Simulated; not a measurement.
# CO on a Ir(111) slab cut from the Fm-3m phase: a probe moved over the surface at fixed height, part 4 of 4

Aim: map the energy of CO on a Ir(111) slab cut from the Fm-3m phase (12 atoms of substrate and one adsorbate in a 2 × 2 cell) over two coordinates, and find its wells, ridges and stiffness.

DFT PBE+D3(BJ), scalar-relativistic, plane waves, PAW. Earlier steps stand in the parts before.

### 10 The run at (3/6, 2/6) of the map's two axes

The input, input.yaml:

```yaml
crystal:
  lattice:
    - [5.4309029927, 0.0, 0.0]
    - [-2.7154514963, 4.7032999572, 0.0]
    - [0.0, 0.0, 23.3903533333]
  atoms:
    - { symbol: Ir, position: [0.3333333333, 0.1666666667, 0.1710106702] }
    - { symbol: Ir, position: [0.3333333333, 0.6666666667, 0.1710106702] }
    - { symbol: Ir, position: [0.8333333333, 0.1666666667, 0.1710106702] }
    - { symbol: Ir, position: [0.8333333333, 0.6666666667, 0.1710106702] }
    - { symbol: Ir, position: [0.1666666667, 0.3333333333, 0.2637950696] }
    - { symbol: Ir, position: [0.1666666667, 0.8333333333, 0.2637950696] }
    - { symbol: Ir, position: [0.6666666667, 0.3333333333, 0.2637950696] }
    - { symbol: Ir, position: [0.6666666667, 0.8333333333, 0.2637950696] }
    - { symbol: Ir, position: [0.0, 0.0, 0.3565723533] }
    - { symbol: Ir, position: [0.0, 0.5, 0.3565723533] }
    - { symbol: Ir, position: [0.5, 0.0, 0.3565723533] }
    - { symbol: Ir, position: [0.5, 0.5, 0.3565723533] }
    - { symbol: O, position: [0.25, 0.1666666667, 0.4976561563] }
    - { symbol: C, position: [0.25, 0.1666666667, 0.5468217239] }
basis:
  ecutwfc: 420
kpoints:
  mp_grid: { grid: [6, 6, 1] }
hamiltonian:
  xc: pbe
  pseudopotentials: { kind: paw, paw: { folder: soft_1 } }
  dispersion: d3bj
scf:
  occupations: { method: gaussian, width: 0.1 }
output:
  forces: true
  eigenvalues: true
  write_density: true
  write_potential: true
  elf: true
  volumetric_format: npy
efield:
  axis: 3
  dipole_correction: true
  ramp_width: 0.04
```

Launch:

```bash
$ dft run input.yaml --threads 4 --pin off --max-ram 12288MiB --backend cpu --events-out ev --progress --plain --runs-dir out
```

Standard output:

```text
[... 39 lines left out ...]
SCF 1 converged in 11 iterations: F = -144057.167142 eV  dr2 = 1.22e-8
WARN: The output density's exchange-correlation potential varies sharply where the density is thin. Do not read a vacuum level from v_tot or v_xc, or from such a field of the output density. On a cell that repeats whose density bears no net charge and no dipole along the vacuum's axis use v_es (v_loc + v_h of the components); under efield.dipole_correction with no amplitude use v_es + v_field, which holds any external_charges[].barrier, or the levels of the report's work_function block, which leave it out; under a non-zero efield.amplitude the vacuum is tilted and has no level; on a cell that repeats and bears such a dipole with no correction it is tilted too, and efield.dipole_correction with no amplitude gives each side of its ramp a level where efield: is served; in a cell that repeats whose density bears a net charge (total_charge, or a fill off its count) it is curved and has none; of a slab under crystal.periodic whose density bears no net charge use v_es, which has a level on each side, short of where the two are joined; of another it falls or rises all the way out and has none; of a slab beside external_charges read slab_vacuum_level instead, which it has where they leave it neutral. The grid or the basis barely resolves most such structure, and the values can differ between equally converged runs; as a rule a tighter scf.convergence.dr2_threshold does not remove it. Where the density itself ripples (under the LDA too) a higher basis.ecutwfc lessens it. The files hold the spikes' plane waves up to the density's cutoff. Files: v_tot_of_output_density and the like, and their columns of v_z.tsv (output.write_potential); v_xc_of_output_density and the like, and their columns of v_comp_z.tsv (output.write_potential_components). Measured: with its Gaussian average of σ = 0.25 Å subtracted twice, the exchange-correlation potential is over 0.1 eV at 5354 of the grid points where the equally averaged density (valence and model cores) is under 1e-3 e/Å³, and 2.01 eV at the most among them, at an averaged density of 2.9e-4 e/Å³. The input density's (outcome.potential() and, of a run that writes arrays, v_tot and v_xc) is over 0.1 eV, so measured, at 5378 points of its own thin density, 2.01 eV at the most. See output.write_potential in the manual, Limitations
SCF converged after 11 iterations
Free energy (F): -144057.167142 eV
Harris-Foulkes:  -144057.167141 eV  (|F-HF|=7.28e-8)
Internal energy: -144057.085593 eV  (E = F + TS)
E sigma→0 (E₀):  -144057.126367 eV
Entropy (-TS):   -0.081548 eV (-5.825 meV/atom)
Fermi energy:    3.869938 eV
Dipole field:    D = -0.002485 V/Å  (p = -0.008206 e·Å, saw-weighted, corrected)
Work function:   Φ+ = 5.3953 eV   Φ− = 5.3371 eV
Levels:          The Fermi level and band energies are counted from a zero that moves with the ramp; work functions are not
--- Per-component energies (eV) ---
  E_band       = -5454.620988
  E_kinetic    = 6708.681241
  E_local      = -317229.773487  (includes V_loc(G=0)·N_el)
  E_nonlocal   = 2360.591833
  E_hartree    = 154666.406369
  E_xc         = -2866.297023
  E_vxc        = -3208.317143  (∫ρ·V_xc dr)
  E_paw        = -111444.299578  (= ΣΔE_a)
  E_vpaw       = -3417.578615  (= ΣTr[D̂ρ^β])
  E_aug_tail   = 0.004945  (compensation charges beyond the density's cutoff)
  E_efield     = 0.000010  (sawtooth field / dipole correction)
  E_vefield    = -1.035939  (∫n·V_field dr)
  E_ewald      = 123753.574957
  E_disp       = -5.974860  (pairwise vdW)
  E_smearing   = -0.081548  (= −TS)
  E_closure    = -0.000000  (closes the sum)
  Σ components = -144057.167142   (vs F -144057.167142, Δ=0.00e0)
--- Forces (eV/Å), atoms counted from 1 ---
  atom   1  Ir     0.00012864    -0.00019307     0.00422538
  atom   2  Ir     0.00702354     0.00520600     0.00578535
  atom   3  Ir    -0.00149517    -0.00683397     0.00483130
  atom   4  Ir    -0.00440985     0.00164617     0.00390035
  atom   5  Ir    -0.00258517     0.00424418    -0.01011029
  atom   6  Ir     0.00332252    -0.00244619    -0.00648158
  atom   7  Ir     0.00138585    -0.00082069    -0.00162020
  atom   8  Ir     0.00158874     0.00028655    -0.00923513
  atom   9  Ir    -0.01198325    -0.01303531    -0.02974704
  atom  10  Ir    -0.00524606     0.00123151     0.00711430
  atom  11  Ir     0.00755845     0.00001631    -0.00478548
  atom  12  Ir     0.00895752     0.01272161    -0.01807484
  atom  13  O     -0.00488051    -0.00231090     1.57647327
  atom  14  C      0.00063453     0.00028750    -1.52230248
  max |Σ_I F_I| component: 2.71e-5 eV/Å
--- Band table (eV; the first three rows and the last of 20) ---
  k-point 0: bands = ["-89.1974", "-89.1568", "-89.1499", "-89.1493", "-88.5684", "-88.5644", "-88.5265", "-88.5252", "-88.5242", "-88.5236", "-88.5208", "-88.5199", "-46.3293", "-46.3285", "-46.3266", "-46.1855", "-46.0814", "-46.0747", "-46.0740", "-45.8540", "-45.8532", "-45.8496", "-45.7000", "-45.6999", "-45.6879", "-45.6878", "-45.6875", "-45.6052", "-45.6041", "-45.6038", "-45.3467", "-45.2676", "-45.2661", "-45.2640", "-45.2395", "-45.2386", "-45.2383", "-45.2294", "-45.2283", "-45.2274", "-45.2228", "-45.2204", "-45.2192", "-45.2169", "-45.0937", "-45.0936", "-45.0890", "-45.0889", "-20.0899", "-6.3905", "-5.2479", "-4.2607", "-3.9619", "-3.7109", "-3.7106", "-3.7098", "-3.3557", "-3.3552", "-3.3540", "-2.8215", "-2.8205", "-2.8201", "-2.7147", "-2.7114", "-2.3901", "-2.3896", "-2.3895", "-0.8576", "-0.8572", "-0.8569", "-0.1744", "-0.1413", "-0.1410", "-0.1330", "-0.0062", "-0.0062", "0.0898", "0.3329", "0.4662", "0.4669", "0.4683", "0.5382", "0.5382", "0.9662", "0.9662", "1.1469", "1.1475", "1.1509", "2.6235", "2.6244", "2.6253", "2.6824", "2.6896", "2.6897", "2.7209", "2.7487", "2.7487", "3.5244", "3.5244", "4.1864", "4.2342", "4.2359", "4.2462", "4.4041", "4.4046", "4.4052", "4.6072", "4.6072", "4.8096", "4.8098", "4.8116", "4.8496", "4.8505", "4.8566", "5.4237", "5.4241", "5.4243", "5.5100", "5.5100", "5.5103", "6.8284", "6.8512", "7.0798", "7.0866", "7.1052", "7.3902", "7.3926", "7.3955", "8.5985"]
  k-point 1: bands = ["-89.1945", "-89.1580", "-89.1516", "-89.1493", "-88.5655", "-88.5615", "-88.5285", "-88.5255", "-88.5253", "-88.5247", "-88.5216", "-88.5203", "-46.3067", "-46.3048", "-46.2885", "-46.1758", "-46.0800", "-46.0726", "-46.0693", "-45.8797", "-45.8767", "-45.8421", "-45.7467", "-45.7103", "-45.6652", "-45.6651", "-45.6490", "-45.5905", "-45.5896", "-45.5790", "-45.3358", "-45.2661", "-45.2646", "-45.2629", "-45.2607", "-45.2599", "-45.2499", "-45.2484", "-45.2291", "-45.2261", "-45.2231", "-45.2207", "-45.2192", "-45.2185", "-45.1317", "-45.1284", "-45.1034", "-45.0984", "-20.0898", "-6.1225", "-5.2451", "-3.9923", "-3.7008", "-3.6798", "-3.4846", "-3.4841", "-3.2491", "-3.1835", "-3.1822", "-2.7493", "-2.7193", "-2.7163", "-2.6862", "-2.6843", "-2.2657", "-2.1224", "-2.1221", "-0.8647", "-0.8641", "-0.7873", "-0.3567", "-0.1489", "-0.0470", "-0.0334", "-0.0317", "0.0107", "0.0858", "0.2001", "0.2012", "0.2023", "0.5351", "0.6798", "0.7144", "0.8814", "0.8968", "1.0899", "1.0918", "1.1880", "2.1227", "2.2206", "2.2233", "2.3291", "2.6028", "2.6037", "2.6224", "2.6422", "2.6896", "3.1765", "3.4259", "3.4275", "3.5473", "3.6468", "4.0794", "4.0803", "4.1406", "4.2059", "4.2139", "4.2859", "4.2887", "4.4441", "4.4465", "4.5658", "4.6222", "5.0474", "5.0619", "5.0627", "5.1569", "5.1841", "5.8897", "6.2746", "6.2792", "6.7727", "6.8418", "7.1365", "7.1427", "7.7963", "8.4095", "8.4175", "8.8365"]
  k-point 2: bands = ["-89.1866", "-89.1640", "-89.1536", "-89.1493", "-88.5576", "-88.5538", "-88.5362", "-88.5324", "-88.5256", "-88.5248", "-88.5222", "-88.5204", "-46.2521", "-46.2492", "-46.1793", "-46.1500", "-46.0899", "-46.0648", "-46.0598", "-45.9415", "-45.9375", "-45.8682", "-45.8146", "-45.7384", "-45.6119", "-45.6116", "-45.5522", "-45.5513", "-45.5423", "-45.5002", "-45.3128", "-45.3123", "-45.3117", "-45.3100", "-45.3080", "-45.2674", "-45.2586", "-45.2498", "-45.2479", "-45.2412", "-45.2292", "-45.2262", "-45.2248", "-45.2034", "-45.2028", "-45.1939", "-45.1302", "-45.1241", "-20.0896", "-5.3952", "-5.2337", "-3.7961", "-3.3190", "-3.0243", "-2.9889", "-2.9047", "-2.9044", "-2.7843", "-2.7798", "-2.7323", "-2.7150", "-2.5386", "-2.2940", "-2.2934", "-1.9156", "-1.4476", "-1.4473", "-0.9470", "-0.9265", "-0.9255", "-0.6994", "-0.5576", "-0.4191", "-0.4181", "-0.1289", "-0.0071", "0.0199", "0.3182", "0.3187", "0.5619", "0.6111", "0.7143", "0.7425", "0.7699", "0.7709", "0.8692", "1.0113", "1.4329", "1.5333", "1.5732", "1.5772", "1.8286", "1.8485", "1.8498", "1.9200", "2.1054", "2.2350", "2.2364", "2.4639", "2.5826", "3.0278", "3.1277", "3.1693", "3.1699", "3.5333", "3.5386", "3.6582", "3.6606", "3.9191", "3.9417", "4.1184", "4.3141", "4.3182", "4.6622", "4.7891", "4.9559", "4.9577", "5.1505", "6.6240", "6.7993", "6.8584", "6.8721", "6.9724", "7.4003", "7.5644", "7.5662", "9.2516", "9.2891", "9.4309"]
  k-point 19: bands = ["-89.1781", "-89.1723", "-89.1532", "-89.1498", "-88.5471", "-88.5467", "-88.5446", "-88.5414", "-88.5254", "-88.5251", "-88.5229", "-88.5199", "-46.2150", "-46.2111", "-46.1199", "-46.1146", "-46.0597", "-46.0558", "-46.0282", "-46.0242", "-45.9816", "-45.9781", "-45.7785", "-45.7747", "-45.5770", "-45.5769", "-45.5228", "-45.5222", "-45.3958", "-45.3941", "-45.3797", "-45.3778", "-45.3516", "-45.3503", "-45.3421", "-45.3399", "-45.2852", "-45.2824", "-45.2398", "-45.2392", "-45.2366", "-45.2317", "-45.2246", "-45.2218", "-45.1667", "-45.1665", "-45.1592", "-45.1589", "-20.0896", "-5.2447", "-4.4423", "-4.4398", "-2.8532", "-2.8483", "-2.7365", "-2.7227", "-2.5235", "-2.5219", "-2.4992", "-2.4980", "-2.4179", "-2.4163", "-1.8701", "-1.8685", "-1.4307", "-1.4304", "-1.3052", "-1.3045", "-1.0256", "-1.0244", "-0.9579", "-0.9565", "-0.4144", "-0.4132", "-0.1202", "0.1169", "0.1192", "0.4513", "0.4520", "0.5162", "0.5173", "0.6032", "0.6072", "0.8527", "0.8637", "0.8989", "0.9018", "0.9422", "0.9445", "0.9613", "0.9625", "1.1167", "1.1259", "1.7494", "1.7512", "2.1412", "2.1545", "2.2900", "2.2933", "2.5043", "2.5047", "2.7940", "2.7950", "2.9887", "2.9889", "3.3842", "3.4070", "3.4263", "3.4335", "3.5662", "3.5674", "4.3113", "4.3162", "4.7067", "4.7095", "4.9858", "4.9872", "6.0417", "6.0983", "6.6024", "6.7993", "7.0089", "7.0097", "7.7296", "7.7355", "8.7424", "8.8804", "9.5061", "9.5186"]
```

Wall time 51 s (4 threads of Arm Neoverse V2, shared host); peak memory 2.3 GiB.

From the log: work function 5.40 eV (top face), 5.34 eV (bottom face); dipole along +c -0.008 e·Å per cell.

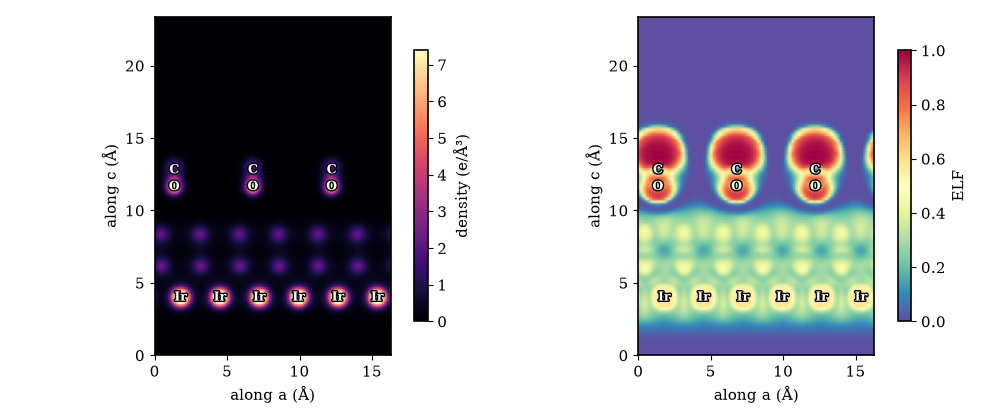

Density (left) and ELF (right) in a lattice plane of the grid's cell (edges 5.43 and 23.39 Å, at 0.167 of the third edge), which holds Ir and O and C. Only atoms in the plane are labelled; the density scale stops at 7.39 e/Å³. Both are smooth fields of the valence electrons: close to the nuclei they are not physical.

The highest ELF values outside the cores: 1.00 beside C, off the lines to its neighbours, 0.8 Å from C; 0.91 beside O, off the lines to its neighbours, 0.6 Å from O; 0.85 on the O–C line, 0.6 Å from O.

### 11 All points together

10 points were computed, 26 more follow by symmetry. Energies in meV, from the lowest computed point:

| position of O13 along the second surface vector, from above Ir9 ↓, position of O13 along the first surface vector, from above Ir9 → | 0/6 | 1/6 | 2/6 | 3/6 | 4/6 | 5/6 |
| --- | --- | --- | --- | --- | --- | --- |
| 5/6 | 1.9 | 4.5 | 7.1 | 7.1 | 4.5 | 1.9 |
| 4/6 | 5.6 | 7.1 | 7.8 | 7.1 | 5.6 | 4.9 |
| 3/6 | 7.5 | 7.1 | 7.1 | 7.5 | 7.8 | 7.8 |
| 2/6 | 5.6 | 4.5 | 5.6 | 7.8 | 8.8 | 7.8 |
| 1/6 | 1.9 | 1.9 | 4.9 | 7.8 | 7.8 | 4.9 |
| 0/6 | 0.0 | 1.9 | 5.6 | 7.5 | 5.6 | 1.9 |

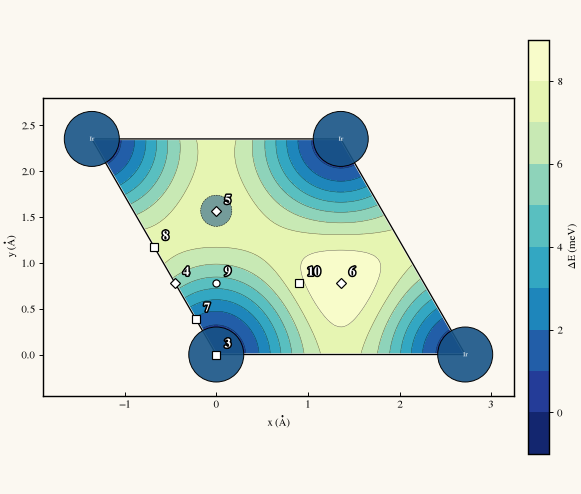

The map; numbers mark the steps of this session that print a point's run. In the figure: filled contours, labelled circles for the atoms of the top layer and small dashed ones for the second layer, the outline of one cell of the plane.

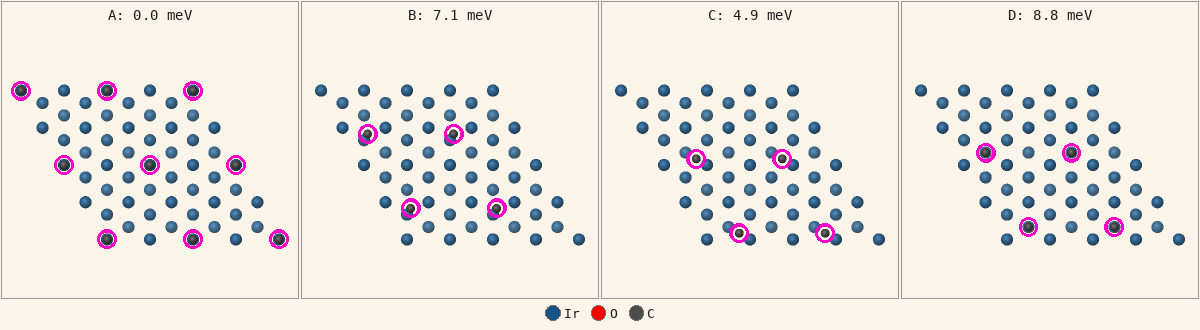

Structures on the grid, at one scale: A at (0/6, 0/6) of the map's two axes; B at (3/6, 5/6) of the map's two axes; C at (5/6, 1/6) of the map's two axes; D at (4/6, 2/6) of the map's two axes. Rings mark the moved atoms.

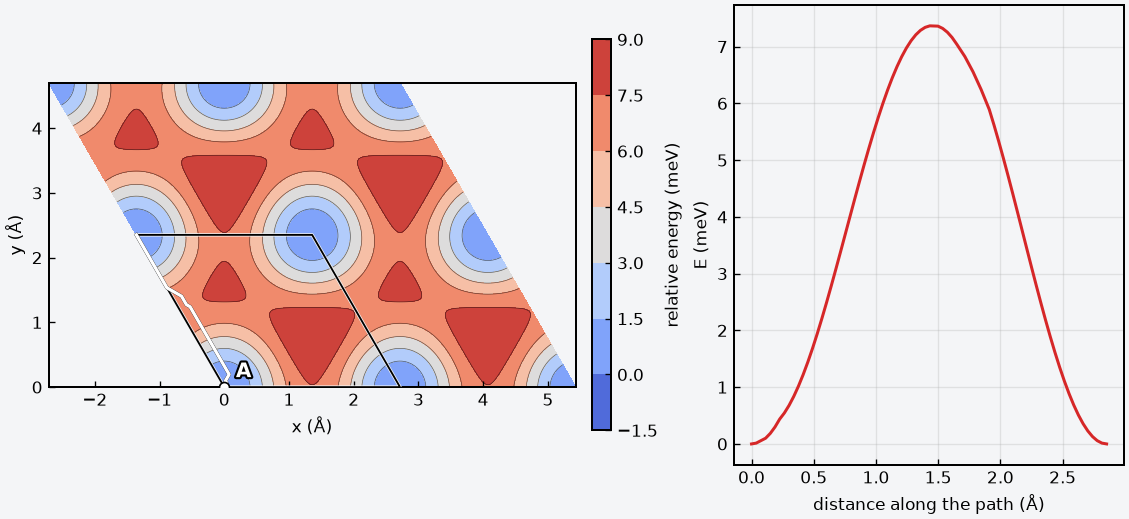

The easiest path on the interpolated surface, from A. Drawn: filled contours, a line along the lowest path, the outline of one cell of the 2 × 2 shown, the energy along the path at the right.

### 12 Summary of results

The summary covers parts 1 to 4.

| quantity | value |
| --- | --- |
| lowest point | the top site over a surface Ir atom, (0/6, 0/6) of the map's two axes |
| highest computed point | (4/6, 2/6) of the map's two axes, 8.8 meV above the lowest |
| time for all points | 4.7 min on 4 threads, shared host |

What this shows: The lowest computed point is at the top site over a surface Ir atom, (0/6, 0/6) of the map's two axes. No other kind of well shows on this grid. The highest computed point, a threefold hollow over a third-layer Ir atom, (4/6, 2/6) of the map's two axes, lies 8.8 meV above the lowest. On the interpolated surface the easiest way out of the lowest well to its copy in the next cell or period passes a barrier of about 7.4 meV. The runs have no spin polarisation; a magnetic state may lie lower. The host is rigid and the atom is kept to this plane, so wells and barriers of the map are not those of diffusion. The runs treat Ir without spin-orbit coupling. The final runs have no spin polarisation, so no magnetic state was tried and one may lie lower.
